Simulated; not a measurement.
# Ni3Pt: which magnetic order is lowest

A self-consistent run ends on one state, which hangs on the start. Several orders of Ni3Pt are therefore started and their energies compared.

Main program and level: unnamed code; PBE; plane-wave spin-polarised DFT, collinear, PAW, self-consistent single point; PAW set soft_1.

**1. The structure**

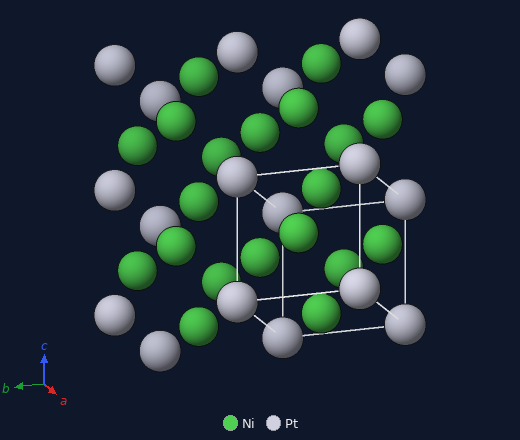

The starting structure, seen from a free direction (nickel green, platinum light grey). 1×2×2 cells are drawn. Some periodic images of atoms are drawn too.

As a file:

```cif
data_structure
_symmetry_space_group_name_H-M 'Pm-3m'
_symmetry_Int_Tables_number 221
_cell_length_a 3.6246
_cell_length_b 3.6246
_cell_length_c 3.6246
_cell_angle_alpha 90.000
_cell_angle_beta 90.000
_cell_angle_gamma 90.000
_cell_volume 47.62
loop_
_atom_site_label
_atom_site_type_symbol
_atom_site_symmetry_multiplicity
_atom_site_Wyckoff_symbol
_atom_site_fract_x
_atom_site_fract_y
_atom_site_fract_z
_atom_site_occupancy
Ni1 Ni 3 c 0.50000 0.00000 0.50000 1
Pt1 Pt 1 a 0.00000 0.00000 0.00000 1
```

**2. Start 1: ferro +++**

A self-consistent run from these starting moments shows which magnetic state they lead to.

All moments start parallel, the simplest order.

The input, input.yaml:

```yaml
crystal:
  lattice:
    - [3.62456679, 0.0, 0.0]
    - [0.0, 3.62456679, 0.0]
    - [0.0, 0.0, 3.62456679]
  atoms:
    - { symbol: Ni, position: [0.5, 0.0, 0.5], spin: 1.0 }
    - { symbol: Ni, position: [0.0, 0.5, 0.5], spin: 1.0 }
    - { symbol: Ni, position: [0.5, 0.5, 0.0], spin: 1.0 }
    - { symbol: Pt, position: [0.0, 0.0, 0.0] }
magnetization:
  spin_polarized: true
kpoints:
  mp_grid: { grid: [8, 8, 8] }
hamiltonian:
  xc: pbe
  pseudopotentials: { kind: paw, paw: { folder: soft_1 } }
scf:
  occupations: { method: fermi_dirac, width: 0.05 }
  lower_state_search: "off"
checkpoint:
  write: ground.run
  compress: false
  write_wavefunctions: false
  write_every: 100000
```

Run with:

```sh
$ dft run input.yaml --threads 4 --pin off --max-ram 8192MiB --backend cpu --events-out ev --progress --plain --runs-dir out
```

Numbers of over 12 decimals in the logs are rounded to 6 here.

Output:

```text
Engine: dft, aarch64-unknown-linux-gnu
Pseudopotentials: kind: paw
Pseudopotential: Ni, paw, valence charge 18, recommended cutoff 420 eV (normal), soft_1/Ni.paw
Pseudopotential: Pt, paw, valence charge 18, recommended cutoff 420 eV (normal), soft_1/Pt.paw
Functional definition: PBE
  parameter kappa = 0.804
  parameter beta = 0.066725
  exchange = pbe_x(kappa = kappa, mu = beta*pi^2/3)
  correlation = pbe_c(beta = beta)
Crystal: 4 atoms, lattice volume = 47.618 Å³
Basis set: ecut = 420 eV, 925 PW (Γ)
Bands: 45, of which v1, the nominal top of the filled ones, is band 36 counted from 1 (35 counted from 0)
Symmetry: 48 space group operations
Space group: Pm-3m (ITA 221), of the structure as read, at distance tolerance 3.6e-5 Å
Magnetic group: BNS 221.92 (UNI 1594), of the structure as read, at distance tolerance 3.6e-5 Å
k-points: 35 of 512
Non-local potential: Ni, projectors of the file, l = 0: 3, l = 1: 2, l = 2: 3, l = 3: 1
Non-local potential: Pt, projectors of the file, l = 0: 3, l = 1: 2, l = 2: 2, l = 3: 1
PAW form: soft (Blöchl's): semilocal exchange-correlation on the pseudo side does not see the compensation charge
PAW one-centre angular grid: Ni, 590 points (default); XC on 64 Gauss nodes
PAW one-centre angular grid: Pt, 590 points (default); XC on 64 Gauss nodes
Initial density: superposition of atomic densities (chi_scale 0.1, normalization cell)
Starting moments: Σ|m| = 3 μB on 3 of 4 sites
Initial wavefunctions: pseudopotential atomic-orbital guess
Functional: x = pbe(κ = 0.804, μ = 0.219515), c = pbe(β = 0.066725)
SCF iter   1: F=—  HF=-30048.661348 eV  |F-HF|=—  |Δ(HF+E_count)|=         —  Δρ=2.02e-1 (↑9.49e-2 ↓2.02e-1)  dr2=5.14e1  dr2_m=2.25e0  M=1.211 μB ∫|m|=1.236 μB  β_m=0.30  ethr=3.10e-3  ⟨swp⟩=6.0  Hψ=10660  notcnv=0  defer=4
preconditioner: auto → Kerker (q_TF=auto, 2.923 Å⁻¹)  [metal: Δε(μ)=0.007 eV  Ē_g=9.695 eV  σ=0.050 eV  W_gap=0.03  n_scr=18 (ndim 8)  ℏωp=34.0 eV  f_vac=0.000  D(μ)=5.11/eV (n_scr^D=80)]
spin=Collinear: Kerker preconditioning applied to the charge; magnetization (m = ρ↑ − ρ↓) channel mixes plain (no charge-response kernel on spin).
SCF iter   2: F=—  HF=-30044.922939 eV  |F-HF|=—  |Δ(HF+E_count)|=    3.74e0  Δρ=7.31e-2 (↑6.23e-2 ↓7.31e-2)  dr2=3.96e0  dr2_m=3.95e-2  M=2.388 μB ∫|m|=2.483 μB  β_m=0.30  ethr=3.10e-3  ⟨swp⟩=3.2  Hψ=7199  notcnv=0  defer=142
SCF iter   3: F=—  HF=-30044.209952 eV  |F-HF|=—  |Δ(HF+E_count)|=   7.13e-1  Δρ=2.42e-2 (↑1.67e-2 ↓2.42e-2)  dr2=6.47e-1  dr2_m=8.51e-2  M=2.083 μB ∫|m|=2.204 μB  β_m=0.30  ethr=3.10e-3  ⟨swp⟩=2.9  Hψ=5432  notcnv=0  defer=132
SCF iter   4: F=—  HF=-30044.135372 eV  |F-HF|=—  |Δ(HF+E_count)|=   7.46e-2  Δρ=9.65e-3 (↑7.71e-3 ↓9.65e-3)  dr2=4.32e-2  dr2_m=1.64e-2  M=2.213 μB ∫|m|=2.359 μB  β_m=1.00  ethr=8.99e-4  ⟨swp⟩=2.2  Hψ=4428  notcnv=0  defer=132
SCF iter   5: F=—  HF=-30044.170133 eV  |F-HF|=—  |Δ(HF+E_count)|=   3.48e-2  Δρ=1.20e-2 (↑5.01e-3 ↓1.20e-2)  dr2=9.81e-2  dr2_m=1.48e-2  M=2.300 μB ∫|m|=2.518 μB  β_m=1.00  ethr=6.00e-5  ⟨swp⟩=2.1  Hψ=5493  notcnv=0  defer=135
SCF iter   6: F=—  HF=-30044.156887 eV  |F-HF|=—  |Δ(HF+E_count)|=   1.32e-2  Δρ=2.11e-3 (↑2.11e-3 ↓7.70e-4)  dr2=2.50e-3  dr2_m=5.57e-4  M=2.289 μB ∫|m|=2.526 μB  β_m=0.30  ethr=6.00e-5  ⟨swp⟩=2.3  Hψ=4556  notcnv=0  defer=143
SCF iter   7: F=—  HF=-30044.161188 eV  |F-HF|=—  |Δ(HF+E_count)|=   4.30e-3  Δρ=2.05e-3 (↑6.47e-4 ↓2.05e-3)  dr2=1.62e-3  dr2_m=7.23e-4  M=2.286 μB ∫|m|=2.526 μB  β_m=0.30  ethr=3.48e-6  ⟨swp⟩=2.1  Hψ=4434  notcnv=0  defer=143
Mixer restart at iter 7: flushing history
spin-set hold released at iteration 7 (site moments contracting): the magnetisation degrees of freedom join the quasi-Newton model from the next iteration; the mixer history was flushed
SCF iter   8: F=—  HF=-30044.163305 eV  |F-HF|=—  |Δ(HF+E_count)|=   2.12e-3  Δρ=9.54e-4 (↑6.62e-4 ↓9.54e-4)  dr2=2.75e-4  dr2_m=2.39e-4  M=2.296 μB ∫|m|=2.539 μB  β_m=0.57  ethr=2.24e-6  ⟨swp⟩=1.4  Hψ=3155  notcnv=0  defer=143
SCF iter   9: F=—  HF=-30044.165904 eV  |F-HF|=—  |Δ(HF+E_count)|=   2.60e-3  Δρ=1.44e-3 (↑1.44e-3 ↓1.36e-3)  dr2=2.23e-3  dr2_m=1.31e-4  M=2.307 μB ∫|m|=2.557 μB  β_m=0.56  ethr=3.82e-7  ⟨swp⟩=2.0  Hψ=5572  notcnv=0  defer=143
SCF iter  10: F=—  HF=-30044.166075 eV  |F-HF|=—  |Δ(HF+E_count)|=   1.71e-4  Δρ=1.28e-3 (↑6.15e-4 ↓1.28e-3)  dr2=2.17e-4  dr2_m=3.68e-4  M=2.326 μB ∫|m|=2.581 μB  β_m=0.78  ethr=3.82e-7  ⟨swp⟩=2.0  Hψ=5588  notcnv=0  defer=143
SCF iter  11: F=—  HF=-30044.166144 eV  |F-HF|=—  |Δ(HF+E_count)|=   6.93e-5  Δρ=5.45e-4 (↑2.88e-4 ↓5.45e-4)  dr2=1.04e-4  dr2_m=6.31e-5  M=2.337 μB ∫|m|=2.596 μB  β_m=0.86  ethr=3.02e-7  ⟨swp⟩=2.0  Hψ=4253  notcnv=0  defer=143
SCF iter  12: F=—  HF=-30044.166133 eV  |F-HF|=—  |Δ(HF+E_count)|=   1.10e-5  Δρ=3.12e-4 (↑9.14e-5 ↓3.12e-4)  dr2=5.63e-5  dr2_m=5.57e-6  M=2.341 μB ∫|m|=2.602 μB  β_m=0.87  ethr=1.45e-7  ⟨swp⟩=1.6  Hψ=3520  notcnv=0  defer=143
SCF iter  13: F=—  HF=-30044.166126 eV  |F-HF|=—  |Δ(HF+E_count)|=   7.09e-6  Δρ=3.53e-5 (↑2.45e-5 ↓3.53e-5)  dr2=8.95e-7  dr2_m=2.90e-8  M=2.340 μB ∫|m|=2.602 μB  β_m=0.93  ethr=7.81e-8  ⟨swp⟩=2.1  Hψ=3841  notcnv=0  defer=143
SCF iter  14: F=—  HF=-30044.166126 eV  |F-HF|=—  |Δ(HF+E_count)|=   6.38e-8  Δρ=2.29e-5 (↑1.42e-5 ↓2.29e-5)  dr2=4.21e-7  dr2_m=9.87e-9  M=2.340 μB ∫|m|=2.602 μB  β_m=0.92  ethr=1.24e-9  ⟨swp⟩=1.3  Hψ=3120  notcnv=0  defer=143
SCF iter  15: F=-30044.166126 eV  HF=-30044.166126 eV  |F-HF|=7.70e-9  |Δ(HF+E_count)|=   5.81e-8  Δρ=4.55e-6 (↑1.09e-6 ↓4.55e-6)  dr2=1.17e-8  dr2_m=1.66e-9  M=2.340 μB ∫|m|=2.602 μB  ethr=1.39e-10  ⟨swp⟩=2.1  Hψ=8746  notcnv=0
SCF 1 converged in 15 iterations: F = -30044.166126 eV  dr2 = 1.17e-8
  greatest PAW one-centre occupation: 1.001 electrons in one spin orbital (limit 2), on the Ni atom at site 2 (counted from 0), in its partial waves of l = 1
SCF converged after 15 iterations
Magnetization: 2.3403 μB (37.1702 up, 34.8298 down)
Absolute magnetization: 2.6042 μB (∫|ρ↑−ρ↓|, with the PAW one-centre terms)
Spin contamination: 0.0245 ħ² per cell (⟨S²⟩ above its minimum at these occupations)
Per-site moments (μB) at R_I (Å): [(0.701982, 1.057219), (0.701982, 1.057219), (0.701982, 1.057219), (0.342625, 1.057219)]
Free energy (F): -30044.166126 eV
Harris-Foulkes:  -30044.166126 eV  (|F-HF|=7.70e-9)
Internal energy: -30044.113739 eV  (E = F + TS)
E sigma→0 (E₀):  -30044.139933 eV
Entropy (-TS):   -0.052387 eV (-13.097 meV/atom)
Fermi energy:    19.743092 eV
--- Per-component energies (eV) ---
  E_band       = -963.406135
  E_kinetic    = 1614.513855
  E_local      = -9758.129513  (includes V_loc(G=0)·N_el)
  E_nonlocal   = -147.323459
  E_hartree    = 5075.572231
  E_xc         = -571.394668
  E_vxc        = -708.910006  (∫ρ·V_xc dr)
  E_paw        = -14454.232252  (= ΣΔE_a)
  E_vpaw       = -2114.715571  (= ΣTr[D̂ρ^β])
  E_aug_tail   = 0.004187  (compensation charges beyond the density's cutoff)
  E_ewald      = -11803.124121
  E_smearing   = -0.052387  (= −TS)
  E_closure    = -0.000000  (closes the sum)
  Σ components = -30044.166126   (vs F -30044.166126, Δ=0.00e0)
```

It took 5.6 s on 4 threads of Arm Neoverse N1, shared host; peak memory 0.4 GiB.

Site moment by atom:

| atom | site moment (μB) |
| --- | --- |
| Ni1 | 0.702 |
| Ni2 | 0.702 |
| Ni3 | 0.702 |
| Pt4 | 0.343 |

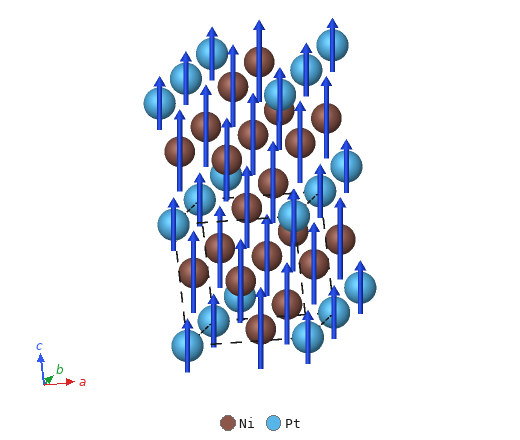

Site moment as arrows, the longest 0.702 μB. Up and down stand for the sign. Arrows give size and sign along the axis of quantisation, drawn up and down the page. 1×2×2 cells are drawn. Some periodic images of atoms are drawn too.

The run ends ferromagnetic, with moments up to 0.702 μB.

**3. Start 2: antiferro q=(0,0,1/2) +−+−+−**

Wavevectors q are in fractions of the reciprocal vectors of the first cell as typed.

Opposed moments come next; the k mesh has the same density, so that energies compare.

The cell is doubled to 8 atoms to hold this order.

input.yaml, the sections that differ from step 2:

```yaml
crystal:
  lattice:
    - [3.62456679, 0.0, 0.0]
    - [0.0, 3.62456679, 0.0]
    - [0.0, 0.0, 7.24913358]
  atoms:
    - { symbol: Ni, position: [0.5, 0.0, 0.25], spin: 1.0 }
    - { symbol: Ni, position: [0.5, 0.0, 0.75], spin: -1.0 }
    - { symbol: Ni, position: [0.0, 0.5, 0.25], spin: 1.0 }
    - { symbol: Ni, position: [0.0, 0.5, 0.75], spin: -1.0 }
    - { symbol: Ni, position: [0.5, 0.5, 0.0], spin: 1.0 }
    - { symbol: Ni, position: [0.5, 0.5, 0.5], spin: -1.0 }
    - { symbol: Pt, position: [0.0, 0.0, 0.0] }
    - { symbol: Pt, position: [0.0, 0.0, 0.5] }
kpoints:
  mp_grid: { grid: [8, 8, 4] }
# magnetization, hamiltonian, scf, checkpoint: as in step 2
```

Output:

```text
[...]
Crystal: 8 atoms, lattice volume = 95.235 Å³
Basis set: ecut = 420 eV, 1841 PW (Γ)
Bands: 90, of which v1, the nominal top of the filled ones, is band 72 counted from 1 (71 counted from 0)
Symmetry: 8 space group operations
[...]
k-points: 45 of 256 (time reversal used)
[...]
Starting moments: Σ|m| = 6 μB on 6 of 8 sites
Starting magnetic order: antiferromagnet; a translation exchanges its spin sublattices: spin-degenerate at every k-point
[...]
SCF iter   1: F=—  HF=-60097.155544 eV  |F-HF|=—  |Δ(HF+E_count)|=         —  Δρ=1.64e-1 (↑1.64e-1 ↓1.64e-1)  dr2=1.05e2  dr2_m=5.93e0  M=0.000 μB ∫|m|=1.755 μB  β_m=0.30  ethr=3.10e-3  ⟨swp⟩=5.3  Hψ=13154  notcnv=0  defer=87
[...]
SCF iter  24: F=-60088.098785 eV  HF=-60088.098785 eV  |F-HF|=3.66e-8  |Δ(HF+E_count)|=   7.11e-9  Δρ=3.58e-6 (↑3.58e-6 ↓3.58e-6)  dr2=3.61e-8  dr2_m=1.01e-9  M=0.000 μB ∫|m|=0.914 μB  ethr=2.10e-11  ⟨swp⟩=1.8  Hψ=9459  notcnv=0
SCF 1 converged in 24 iterations: F = -60088.098785 eV  dr2 = 3.61e-8
[...]
SCF converged after 24 iterations
Magnetization: 0.0000 μB (72.0000 up, 72.0000 down)
Absolute magnetization: 0.9157 μB (∫|ρ↑−ρ↓|, with the PAW one-centre terms)
[...]
Per-site moments (μB) at R_I (Å): [(0.212883, 1.057219), (-0.212883, 1.057219), (0.212883, 1.057219), (-0.212883, 1.057219), (1.1024352985107411e-5, 1.057219), (-1.1024352985108284e-5, 1.057219), (2.9725187926983184e-6, 1.057219), (-2.972518792700232e-6, 1.057219)]
Free energy (F): -60088.098785 eV
[...]
Internal energy: -60087.918521 eV  (E = F + TS)
E sigma→0 (E₀):  -60088.008653 eV
Entropy (-TS):   -0.180264 eV (-22.533 meV/atom)
Fermi energy:    19.632001 eV
[...]
```

Elapsed: 42 s, on 4 threads; peak memory 0.71 GiB; 2.8 min of CPU time.

Site moment by atom:

| atom | site moment (μB) |
| --- | --- |
| Ni1 | 0.213 |
| Ni2 | -0.213 |
| Ni3 | 0.213 |
| Ni4 | -0.213 |
| Ni5 | 0.000 |
| Ni6 | 0.000 |
| Pt7 | 0.000 |
| Pt8 | 0.000 |

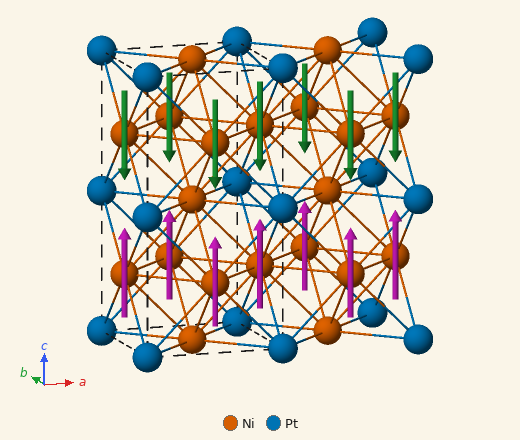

Site moment as arrows, the longest 0.213 μB. Up and down stand for the sign. Arrows give size and sign along the axis of quantisation, drawn up and down the page. The two directions have two colours. 2×1×1 cells are drawn. Some periodic images of atoms are drawn too.

The run ends antiferromagnetic, with moments up to 0.213 μB; some typed moments fell under 0.15 μB, 29.2 meV an atom above the first run in free energy.

**4. Start 3: antiferro q=(1/2,1/2,1/2) +−+−+−**

A self-consistent run from these starting moments shows which magnetic state they lead to.

This order needs a doubled cell of 8 atoms.

This run holds the same structure in another cell (a 3.625 → 7.249 Å, b 3.625 → 5.126 Å, c 7.249 → 5.126 Å, α 90.0 → 60.0°, β 90.0 → 45.0°, γ 90.0 → 45.0°).

input.yaml, the sections that differ from step 3:

```yaml
crystal:
  lattice:
    - [7.24913358, 0.0, 0.0]
    - [3.62456679, 3.62456679, 0.0]
    - [3.62456679, 0.0, 3.62456679]
  atoms:
    - { symbol: Ni, position: [0.0, 0.0, 0.5], spin: 1.0 }
    - { symbol: Ni, position: [0.5, 0.0, 0.5], spin: -1.0 }
    - { symbol: Ni, position: [0.5, 0.5, 0.5], spin: 1.0 }
    - { symbol: Ni, position: [0.0, 0.5, 0.5], spin: -1.0 }
    - { symbol: Ni, position: [0.0, 0.5, 0.0], spin: 1.0 }
    - { symbol: Ni, position: [0.5, 0.5, 0.0], spin: -1.0 }
    - { symbol: Pt, position: [0.0, 0.0, 0.0] }
    - { symbol: Pt, position: [0.5, 0.0, 0.0] }
kpoints:
  mp_grid: { grid: [4, 8, 8] }
# magnetization, hamiltonian, scf, checkpoint: as in step 3
```

Output:

```text
[...]
Crystal: 8 atoms, lattice volume = 95.235 Å³
Basis set: ecut = 420 eV, 1837 PW (Γ)
Bands: 90, of which v1, the nominal top of the filled ones, is band 72 counted from 1 (71 counted from 0)
Symmetry: 12 space group operations
[...]
k-points: 35 of 256
[...]
Starting moments: Σ|m| = 6 μB on 6 of 8 sites
[...]
Per-site moments (μB) at R_I (Å): [(0.219047, 1.057219), (-0.219047, 1.057219), (0.219047, 1.057219), (-0.219047, 1.057219), (0.219047, 1.057219), (-0.219047, 1.057219), (-0.00249851, 1.057219), (0.00249851, 1.057219)]
Free energy (F): -60088.098448 eV
[...]
Internal energy: -60087.922363 eV  (E = F + TS)
E sigma→0 (E₀):  -60088.010405 eV
Entropy (-TS):   -0.176084 eV (-22.011 meV/atom)
Fermi energy:    19.630052 eV
[...]
[key lines of the parts left out:]
SCF converged after 20 iterations
Magnetization: 0.0000 μB (72.0000 up, 72.0000 down)
```

Run time: 17 s. Hardware: 4 threads; peak memory 0.72 GiB.

Site moment by atom:

| atom | site moment (μB) |
| --- | --- |
| Ni1 | 0.219 |
| Ni2 | -0.219 |
| Ni3 | 0.219 |
| Ni4 | -0.219 |
| Ni5 | 0.219 |
| Ni6 | -0.219 |
| Pt7 | -0.002 |
| Pt8 | 0.002 |

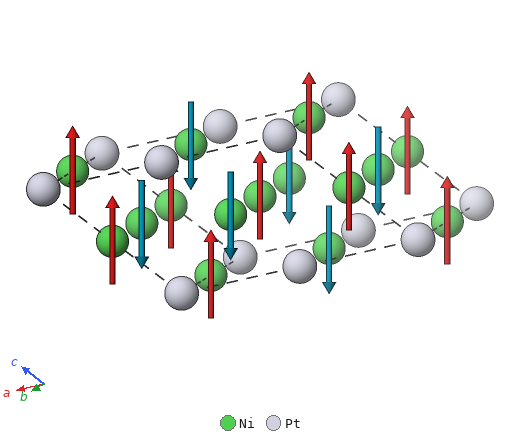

Site moment as arrows, the longest 0.219 μB. Up and down stand for the sign. Arrows give size and sign along the axis of quantisation, drawn up and down the page. The two directions have two colours. Some periodic images of atoms are drawn too.

The run ends antiferromagnetic, with moments up to 0.219 μB, 29.2 meV an atom above the first run in free energy.

(Continued in part 2 of 2.)

[Logs and program files are shortened in this print: banners, set-up blocks, solver, clock and traceback lines can be left out without a mark of their own.]

[Logs are printed without paths, hosts, clocks, repeated set-up lines and the standing remarks that a program may print on its own settings, such as how far it seeks lower states.]

[Hosts, paths, dates, database ids (printed as entryN), source tags and the programs' standing remarks are cut or masked in the printed files.]

[Where a cell is said to come from a database of computed structures, the database is the Materials Project.]
